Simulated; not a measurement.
**C₂H₂FN: a spread of methods and bases**

How do the results and run time of C₂H₂FN respond when the settings are drawn wide?

The runs use an electronic-structure code, Gaussian basis; the settings change from run to run.

## 1. The geometry

An earlier PBE0-D4 in a triple-zeta def2 set relaxation fixed the geometry.

SMILES `NC#CF`, 6 atoms, charge 0, spin multiplicity 1.

Atoms are counted from 1 here; the program's logs count them from 0.

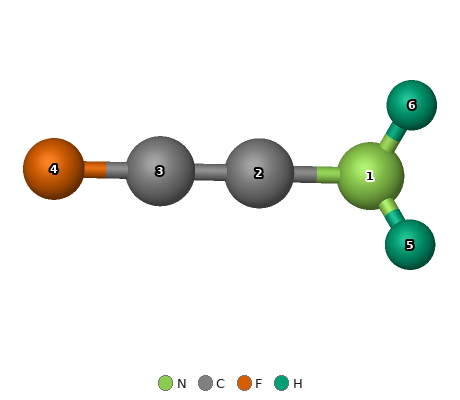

The geometry (nitrogen green, carbon grey, fluorine orange, hydrogen teal); atoms are numbered from 1 in the order of the file.

## 2. wB97M-V/def2-TZVPP

This run has finite nuclei, relativity set to none.

File in.yaml:

```yaml
crystal:
  periodic: [false, false, false]
  atoms:
    - {symbol: N, position_ang: [-0.432443, 1.024780, -0.269964]}
    - {symbol: C, position_ang: [-0.002913, -0.235084, -0.023088]}
    - {symbol: C, position_ang: [0.322123, -1.369288, 0.156744]}
    - {symbol: F, position_ang: [0.674980, -2.586237, 0.352665]}
    - {symbol: H, position_ang: [0.211353, 1.577216, -0.817203]}
    - {symbol: H, position_ang: [-0.731100, 1.524713, 0.554646]}
basis:
  gaussian: {orbitals: def2-TZVPP, nuclear_model: gaussian}
hamiltonian: {xc: {name: wB97M-V}, pseudopotentials: {relativity: none}}
output: {forces: true}
```

Launch:

```sh
$ dft run in.yaml --threads 2 --pin off --events-out ev --progress --plain --max-ram 4352MiB
```

The program printed, shortened:

```text
Functional definition: wB97M-V
  name "wB97M-V"
  cite "Mardirossian & Head-Gordon, J. Chem. Phys. 144, 214110 (2016) doi:10.1063/1.4952647"
  cite "Becke, J. Chem. Phys. 107, 8554 (1997) doi:10.1063/1.475007"
  cite "Vydrov & Van Voorhis, J. Chem. Phys. 133, 244103 (2010) doi:10.1063/1.3521275"
  # Of w^i u^j: cxij and so on, Table III.
[...]
  gx(w, u) = 1 - cx + cx01*u + cx10*w
  gss(w, u) = css00 + css04*u^4 + css10*w + css20*w^2 + css43*w^4*u^3
  gos(w, u) = cos00 + cos10*w + (cos20 + cos21*u)*w^2 + (cos60 + cos61*u)*w^6
[...]
      + integral(e_c_pw_mod_opposite_spin*gos(b97_w_opposite, b97_u_opposite)) + vv10(b, c)
789 factors; their error is unknown
177 factors; integrals over basis functions are off by at most 1.0e-5 eV
[...]
mean field -6310.94687007 eV, -231.9230197616 hartree, gradient 7.7e-5 eV, S^2 0.000000; 0 other end points of the search recorded, 0 dependent functions left out
[...]
reference -6310.94690361 eV, -231.9230209941 hartree; 15, 15 occupied and 137, 137 virtual orbitals, 789 factors
Total energy: -6310.94690361 eV, -231.9230209941 hartree
Atom 0 at    -0.432443     1.024780    -0.269964 Å, force    -0.124804     0.489835    -0.067389 eV/Å
Atom 1 at    -0.002913    -0.235084    -0.023088 Å, force     0.198381    -0.644113     0.111418 eV/Å
Atom 2 at     0.322123    -1.369288     0.156744 Å, force    -0.188326     0.660166    -0.103743 eV/Å
Atom 3 at     0.674980    -2.586237     0.352665 Å, force     0.127884    -0.429839     0.071245 eV/Å
Atom 4 at     0.211353     1.577216    -0.817203 Å, force    -0.040963    -0.040053     0.044230 eV/Å
Atom 5 at    -0.731100     1.524713     0.554646 Å, force     0.027828    -0.035996    -0.055762 eV/Å
Dipole moment:     0.072391     0.444962     0.066756 e Å
```

Run time: 2.8 s. Hardware: 2 threads of Intel Xeon 6975P-C, shared host; peak memory 0.3 GiB.

Largest force 0.694 eV/Å, dipole 2.19 D.

## 3. SVWN5/aug-cc-pVDZ

This run has finite nuclei, high accuracy.

in.yaml, as its differences from that of step 2:

```diff
@@ -10,4 +10,5 @@
 basis:
-  gaussian: {orbitals: def2-TZVPP, nuclear_model: gaussian}
-hamiltonian: {xc: {name: wB97M-V}, pseudopotentials: {relativity: none}}
+  gaussian: {orbitals: aug-cc-pVDZ, nuclear_model: gaussian}
+hamiltonian: {xc: {name: SVWN5}}
+accuracy: high
 output: {forces: true}
```

Launched as before.

The program printed, shortened:

```text
Functional definition: SVWN5
  name "SVWN5"
  cite "Dirac, Proc. Camb. Phil. Soc. 26, 376 (1930) doi:10.1017/S0305004100016108"
  cite "Slater, Phys. Rev. 81, 385 (1951) doi:10.1103/PhysRev.81.385"
  cite "Vosko, Wilk & Nusair, Can. J. Phys. 58, 1200 (1980) doi:10.1139/p80-159"
[...]
2031 factors; integrals over basis functions are off by at most 3.1e-9 eV
[...]
mean field -6262.45119242 eV, -230.1408364795 hartree, gradient 3.8e-8 eV, S^2 0.000000; 0 other end points of the search recorded, 0 dependent functions left out
[...]
reference -6262.45119887 eV, -230.1408367167 hartree; 15, 15 occupied and 95, 95 virtual orbitals, 2031 factors
Total energy: -6262.45119887 eV, -230.1408367167 hartree
Atom 0 at    -0.432443     1.024780    -0.269964 Å, force    -0.100112    -0.790545    -0.099450 eV/Å
Atom 1 at    -0.002913    -0.235084    -0.023088 Å, force    -0.646306     2.247150    -0.358035 eV/Å
Atom 2 at     0.322123    -1.369288     0.156744 Å, force     0.535960    -1.977874     0.292681 eV/Å
Atom 3 at     0.674980    -2.586237     0.352665 Å, force     0.073363    -0.239903     0.041078 eV/Å
Atom 4 at     0.211353     1.577216    -0.817203 Å, force     0.381520     0.397906    -0.393779 eV/Å
Atom 5 at    -0.731100     1.524713     0.554646 Å, force    -0.244425     0.363265     0.517505 eV/Å
Dipole moment:     0.067332     0.440304     0.063105 e Å
```

Run time: 2.2 s. Hardware: 2 threads of Intel Xeon 6975P-C, shared host; peak memory 0.28 GiB.

Largest force 2.365 eV/Å, dipole 2.16 D.

## 4. LC-wPBE/def2-SVP

Set apart from the defaults: charge +1, multiplicity 2.

in.yaml, as its differences from that of step 3:

```diff
@@ -10,5 +10,6 @@
 basis:
-  gaussian: {orbitals: aug-cc-pVDZ, nuclear_model: gaussian}
-hamiltonian: {xc: {name: SVWN5}}
-accuracy: high
+  gaussian: {orbitals: def2-SVP}
+total_charge: 1
+magnetization: {spin_polarized: true, initial_magnetization: 1}
+hamiltonian: {xc: {name: LC-wPBE}}
 output: {forces: true}
```

Same command.

The program printed, shortened:

```text
Functional definition: LC-wPBE
  name "LC-wPBE"
  cite "Vydrov & Scuseria, J. Chem. Phys. 125, 234109 (2006) doi:10.1063/1.2409292"
  cite "Heyd & Scuseria, J. Chem. Phys. 120, 7274 (2004) doi:10.1063/1.1668634"
  cite "Ernzerhof & Perdew, J. Chem. Phys. 109, 3313 (1998) doi:10.1063/1.476928"
  cite "Perdew, Burke & Ernzerhof, Phys. Rev. Lett. 77, 3865 (1996) doi:10.1103/PhysRevLett.77.3865"
  parent pbe
[...]
752 factors; their error is unknown
210 factors; integrals over basis functions are off by at most 1.4e-5 eV
[...]
mean field -6292.34049119 eV, -231.2392479498 hartree, gradient 3.2e-5 eV, S^2 0.767838; 2 other end points of the search recorded, 0 dependent functions left out
[...]
reference -6292.34049120 eV, -231.2392479499 hartree; 15, 14 occupied and 51, 52 virtual orbitals, 752 factors
Total energy: -6292.34049120 eV, -231.2392479499 hartree
Atom 0 at    -0.432443     1.024780    -0.269964 Å, force     2.200296    -3.366338     1.382338 eV/Å
Atom 1 at    -0.002913    -0.235084    -0.023088 Å, force    -2.312022     6.168320    -1.352334 eV/Å
Atom 2 at     0.322123    -1.369288     0.156744 Å, force     1.770946    -6.378524     0.972948 eV/Å
Atom 3 at     0.674980    -2.586237     0.352665 Å, force    -0.787298     2.785121    -0.434681 eV/Å
Atom 4 at     0.211353     1.577216    -0.817203 Å, force     0.109108     0.425951    -1.077595 eV/Å
Atom 5 at    -0.731100     1.524713     0.554646 Å, force    -0.981031     0.365469     0.509323 eV/Å
Dipole moment:    -0.077364     0.915908    -0.018119 e Å
```

Run time: 1.1 s. Hardware: 2 threads of Intel Xeon 6975P-C, shared host.

Largest force 6.725 eV/Å, ⟨S²⟩ 0.768.

## 5. BLYP/pcseg-2

Set apart from the defaults: charge -1, multiplicity 2, restricted open-shell orbitals, finite nuclei.

in.yaml, as its differences from that of step 4:

```diff
@@ -10,6 +10,5 @@
 basis:
-  gaussian: {orbitals: def2-SVP}
-total_charge: 1
-magnetization: {spin_polarized: true, initial_magnetization: 1}
-hamiltonian: {xc: {name: LC-wPBE}}
-output: {forces: true}
+  gaussian: {orbitals: pcseg-2, nuclear_model: gaussian}
+total_charge: -1
+magnetization: {spin_polarized: false, initial_magnetization: 1}
+hamiltonian: {xc: {name: BLYP}}
```

The command is unchanged.

The program printed, shortened:

```text
Functional definition: BLYP
  name "BLYP"
  cite "Becke, Phys. Rev. A 38, 3098 (1988) doi:10.1103/PhysRevA.38.3098"
  cite "Lee, Yang & Parr, Phys. Rev. B 37, 785 (1988) doi:10.1103/PhysRevB.37.785"
[...]
731 factors; their error is unknown
[...]
a density is far from that of the atoms, so the factors are made again for it
929 factors; integrals over basis functions are off by at most 7.2e-4 eV
mean field -6310.21529522 eV, -231.8961348817 hartree, gradient 2.0e-5 eV, S^2 0.750000; 0 other end points of the search recorded, 0 dependent functions left out
reference -6310.21560561 eV, -231.8961462886 hartree; 16, 15 occupied and 132, 133 virtual orbitals, 929 factors
Total energy: -6310.21560561 eV, -231.8961462886 hartree
```

It took 4.5 s on 2 threads of Intel Xeon 6975P-C, shared host; peak memory 0.27 GiB.

## 6. LC-wPBE/aug-pcseg-2

Options: density fitting with def2-universal-jkfit, high accuracy, the search for lower states set to off.

in.yaml, as its differences from that of step 5:

```diff
@@ -10,5 +10,6 @@
 basis:
-  gaussian: {orbitals: pcseg-2, nuclear_model: gaussian}
-total_charge: -1
-magnetization: {spin_polarized: false, initial_magnetization: 1}
-hamiltonian: {xc: {name: BLYP}}
+  gaussian: {orbitals: aug-pcseg-2, fitting: {mean_field: def2-universal-jkfit}}
+hamiltonian: {xc: {name: LC-wPBE}}
+accuracy: high
+scf: {lower_state_search: off}
+output: {forces: true}
```

Same command.

The program printed, shortened:

```text
Functional definition: LC-wPBE
  name "LC-wPBE"
  cite "Vydrov & Scuseria, J. Chem. Phys. 125, 234109 (2006) doi:10.1063/1.2409292"
  cite "Heyd & Scuseria, J. Chem. Phys. 120, 7274 (2004) doi:10.1063/1.1668634"
  cite "Ernzerhof & Perdew, J. Chem. Phys. 109, 3313 (1998) doi:10.1063/1.476928"
  cite "Perdew, Burke & Ernzerhof, Phys. Rev. Lett. 77, 3865 (1996) doi:10.1103/PhysRevLett.77.3865"
  parent pbe
[...]
340 factors; integrals over basis functions are off by at most 9.0e-1 eV
340 factors; integrals over basis functions are off by at most 1.5e-2 eV
[...]
mean field -6308.87764551 eV, -231.8469771616 hartree, gradient 5.2e-8 eV, S^2 0.000000; 0 other end points of the search recorded, 0 dependent functions left out
[...]
reference -6308.87764551 eV, -231.8469771616 hartree; 15, 15 occupied and 215, 215 virtual orbitals, 340 factors
Total energy: -6308.87764551 eV, -231.8469771616 hartree
Atom 0 at    -0.432443     1.024780    -0.269964 Å, force     0.065260     0.332926     0.057188 eV/Å
Atom 1 at    -0.002913    -0.235084    -0.023088 Å, force     0.222008    -0.970490     0.115072 eV/Å
Atom 2 at     0.322123    -1.369288     0.156744 Å, force    -0.266976     0.959637    -0.146206 eV/Å
Atom 3 at     0.674980    -2.586237     0.352665 Å, force     0.072444    -0.216608     0.041278 eV/Å
Atom 4 at     0.211353     1.577216    -0.817203 Å, force    -0.078252    -0.054625     0.012675 eV/Å
Atom 5 at    -0.731100     1.524713     0.554646 Å, force    -0.014483    -0.050839    -0.080008 eV/Å
Dipole moment:     0.072383     0.450608     0.066966 e Å
Checks for a lower state left out: stability, starts, cluster_reference, orbital_swaps, neighbouring_geometries, increment
```

Wall time 2.4 s (2 threads of Intel Xeon 6975P-C, shared host); peak memory 0.35 GiB.

Largest force 1.007 eV/Å, dipole 2.22 D.

## 7. BLYP/ANO-RCC-VTZP

This run has finite nuclei, a point charge of 2.00 e beside it.

in.yaml, as its differences from that of step 6:

```diff
@@ -10,6 +10,4 @@
 basis:
-  gaussian: {orbitals: aug-pcseg-2, fitting: {mean_field: def2-universal-jkfit}}
-hamiltonian: {xc: {name: LC-wPBE}}
-accuracy: high
-scf: {lower_state_search: off}
+  gaussian: {orbitals: ANO-RCC-VTZP, nuclear_model: gaussian, point_charges: [{charge: 2.00, position_ang: [4.863, -0.642, 0.164]}]}
+hamiltonian: {xc: {name: BLYP}}
 output: {forces: true}
```

Same command.

The program printed, shortened:

```text
Functional definition: BLYP
  name "BLYP"
  cite "Becke, Phys. Rev. A 38, 3098 (1988) doi:10.1103/PhysRevA.38.3098"
  cite "Lee, Yang & Parr, Phys. Rev. B 37, 785 (1988) doi:10.1103/PhysRevB.37.785"
[...]
978 factors; their error is unknown
[...]
mean field -6316.30700587 eV, -232.1200011189 hartree, gradient 1.2e-5 eV, S^2 0.000000; 0 other end points of the search recorded, 0 dependent functions left out
[...]
reference -6316.30735167 eV, -232.1200138269 hartree; 15, 15 occupied and 133, 133 virtual orbitals, 978 factors
Total energy: -6316.30735167 eV, -232.1200138269 hartree
Relativity: scalar
Atom 0 at    -0.432443     1.024780    -0.269964 Å, force     0.087971    -0.080488     0.013947 eV/Å
Atom 1 at    -0.002913    -0.235084    -0.023088 Å, force    -0.160273     0.988898    -0.244666 eV/Å
Atom 2 at     0.322123    -1.369288     0.156744 Å, force     0.364130     0.040513     0.110627 eV/Å
Atom 3 at     0.674980    -2.586237     0.352665 Å, force     0.288653    -1.437832     0.163878 eV/Å
Atom 4 at     0.211353     1.577216    -0.817203 Å, force    -0.040412     0.310572    -0.316319 eV/Å
Atom 5 at    -0.731100     1.524713     0.554646 Å, force    -0.312688     0.271567     0.257106 eV/Å
Dipole moment:    -0.233688     0.519748     0.042494 e Å
```

Run time: 2.3 s. Hardware: 2 threads of Intel Xeon 6975P-C, shared host.

Largest force 1.476 eV/Å, dipole 2.74 D.

## 8. SVWN5/6-31++G**

Set apart from the defaults: multiplicity 3, restricted open-shell orbitals.

in.yaml, as its differences from that of step 7:

```diff
@@ -10,4 +10,4 @@
 basis:
-  gaussian: {orbitals: ANO-RCC-VTZP, nuclear_model: gaussian, point_charges: [{charge: 2.00, position_ang: [4.863, -0.642, 0.164]}]}
-hamiltonian: {xc: {name: BLYP}}
-output: {forces: true}
+  gaussian: {orbitals: "6-31++G**"}
+magnetization: {spin_polarized: false, initial_magnetization: 2}
+hamiltonian: {xc: {name: SVWN5}}
```

Same command.

The program printed, shortened:

```text
Functional definition: SVWN5
  name "SVWN5"
  cite "Dirac, Proc. Camb. Phil. Soc. 26, 376 (1930) doi:10.1017/S0305004100016108"
  cite "Slater, Phys. Rev. 81, 385 (1951) doi:10.1103/PhysRev.81.385"
  cite "Vosko, Wilk & Nusair, Can. J. Phys. 58, 1200 (1980) doi:10.1139/p80-159"
[...]
854 factors; their error is unknown
[...]
mean field -6257.25787775 eV, -229.9499856855 hartree, gradient 1.9e-5 eV, S^2 2.000000; 10 other end points of the search recorded, 0 dependent functions left out
reference -6257.25791165 eV, -229.9499869313 hartree; 16, 14 occupied and 72, 74 virtual orbitals, 854 factors
Total energy: -6257.25791165 eV, -229.9499869313 hartree
```

It took 3.3 s on 2 threads of Intel Xeon 6975P-C, shared host.

## 9. revPBE0/cc-pVTZ-DK

This run has D3(BJ) with three-body dispersion, relativity set to scalar.

in.yaml, as its differences from that of step 8:

```diff
@@ -10,4 +10,3 @@
 basis:
-  gaussian: {orbitals: "6-31++G**"}
-magnetization: {spin_polarized: false, initial_magnetization: 2}
-hamiltonian: {xc: {name: SVWN5}}
+  gaussian: {orbitals: cc-pVTZ-DK}
+hamiltonian: {xc: {name: revPBE0}, dispersion: d3bjatm, pseudopotentials: {relativity: scalar}}
```

Same command.

The program printed:

```text
Functional definition: revPBE0
  name "revPBE0"
  cite "Zhang & Yang, Phys. Rev. Lett. 80, 890 (1998) doi:10.1103/PhysRevLett.80.890"
  cite "Adamo & Barone, J. Chem. Phys. 110, 6158 (1999) doi:10.1063/1.478522"
  cite "Perdew, Burke & Ernzerhof, Phys. Rev. Lett. 77, 3865 (1996) doi:10.1103/PhysRevLett.77.3865"
  parameter a = 0.25
  parameter kappa = 1.245
  parameter beta = 0.06672455060314922
  exchange = (1 - a)*pbe_x(kappa = kappa, mu = beta*pi^2/3) + a*exact_x
  correlation = pbe_c(beta = beta)
792 factors; their error is unknown
mean field evaluation 1: about -6308.3871 eV, gradient 5.1e1 eV
mean field evaluation 2: about -6304.8483 eV, gradient 6.3e1 eV
mean field evaluation 4: about -6313.5155 eV, gradient 3.3e0 eV
mean field evaluation 8: about -6313.5387 eV, gradient 2.3e-2 eV
mean field -6313.53639863 eV, -232.0181831811 hartree, gradient 5.4e-5 eV, S^2 0.000000; 0 other end points of the search recorded, 0 dependent functions left out
reference -6313.53642436 eV, -232.0181841267 hartree; 15, 15 occupied and 133, 133 virtual orbitals, 792 factors
Total energy: -6313.71219690 eV, -232.0246436481 hartree
Relativity: scalar
```

It took 0.95 s on 2 threads of Intel Xeon 6975P-C, shared host.

## 10. CCSD/def2-TZVP

Options: coordinates scaled by 1.12, high accuracy.

File in.yaml:

```yaml
crystal:
  periodic: [false, false, false]
  atoms:
    - {symbol: N, position_ang: [-0.484337, 1.147754, -0.302360]}
    - {symbol: C, position_ang: [-0.003263, -0.263294, -0.025858]}
    - {symbol: C, position_ang: [0.360778, -1.533603, 0.175553]}
    - {symbol: F, position_ang: [0.755978, -2.896586, 0.394985]}
    - {symbol: H, position_ang: [0.236715, 1.766482, -0.915267]}
    - {symbol: H, position_ang: [-0.818832, 1.707679, 0.621203]}
basis:
  gaussian: {orbitals: def2-TZVP}
hamiltonian: {xc: {name: HF}}
correlation: {method: ccsd}
accuracy: high
```

Same command.

The program printed, shortened:

```text
Functional definition: HF
  name "HF"
  cite "Fock, Z. Phys. 61, 126 (1930) doi:10.1007/BF01340294"
  parent pbe
[...]
2246 factors; integrals over basis functions are off by at most 3.7e-8 eV
[...]
mean field -6276.37168337 eV, -230.6524050864 hartree, gradient 2.9e-8 eV, S^2 0.000000; 0 other end points of the search recorded, 0 dependent functions left out; unrestricted orbitals would lower it
4 core orbitals not correlated: weight in the atoms' cores, before any rotation towards them, 1.000 or more for the frozen orbitals, at most 0.000 for the correlated occupied ones
reference -6276.37168337 eV, -230.6524050864 hartree; 11, 11 occupied and 121, 121 virtual orbitals, 2246 factors
second order -21.42738208 eV of doubles, -0.00000000 eV of singles
cycle   1  -20.70137210 eV  change    7.3e-1 eV  update   1.3e-1
[...]
cycle  25  -21.56186055 eV  change  -2.3e-10 eV  update   1.4e-9
Total energy: -6297.93354392 eV, -231.4447888466 hartree
```

Run time: 18 s. Hardware: 2 threads of Intel Xeon 6975P-C, shared host; peak memory 1.7 GiB.

T1 0.016.

## 11. The runs in one table

| level | charge | multiplicity | geometry | functions | energy (eV) | time |
| --- | --- | --- | --- | --- | --- | --- |
| wB97M-V/def2-TZVPP | 0 | 1 | relaxed | 152 | -6310.947 | 2.8 s |
| SVWN5/aug-cc-pVDZ | 0 | 1 | relaxed | 110 | -6262.451 | 2.2 s |
| LC-wPBE/def2-SVP | 1 | 2 | relaxed | 66 | -6292.340 | 1.1 s |
| BLYP/pcseg-2 | -1 | 2 | relaxed | 148 | -6310.216 | 4.5 s |
| LC-wPBE/aug-pcseg-2 | 0 | 1 | relaxed | 230 | -6308.878 | 2.4 s |
| BLYP/ANO-RCC-VTZP | 0 | 1 | relaxed, point charge | 148 | -6316.307 | 2.3 s |
| SVWN5/6-31++G** | 0 | 3 | relaxed | 88 | -6257.258 | 3.3 s |
| revPBE0/cc-pVTZ-DK | 0 | 1 | relaxed | 148 | -6313.712 | 0.95 s |
| CCSD/def2-TZVP | 0 | 1 | scaled | 136 | -6297.934 | 18 s |

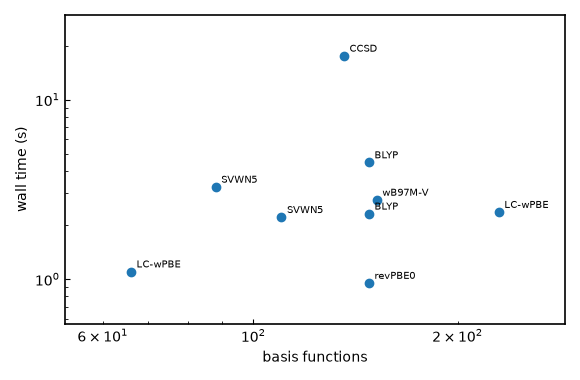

Wall time against the number of basis functions (shared host).

## 12. What came out

| quantity | value |
| --- | --- |
| runs | 9 |
| quickest | revPBE0/cc-pVTZ-DK, 0.95 s |
| slowest | CCSD/def2-TZVP, 18 s |
| spread of total energies, same state and geometry | 51.3 eV |
| dipole, same state and geometry | 2.16 to 2.22 D |

**Reading.** CCSD/def2-TZVP took 18 times as long as revPBE0/cc-pVTZ-DK. The jobs differ in tasks and options as well as level. The totals spread over 51 eV; they can't be compared across methods or bases. At the PBE0-D4/def2-TZVP geometry and in the same state, runs without warnings or point charges leave forces up to 2.37 eV/Å (SVWN5/aug-cc-pVDZ). At that geometry and state the dipole changes by 3 % between the lowest and highest value.
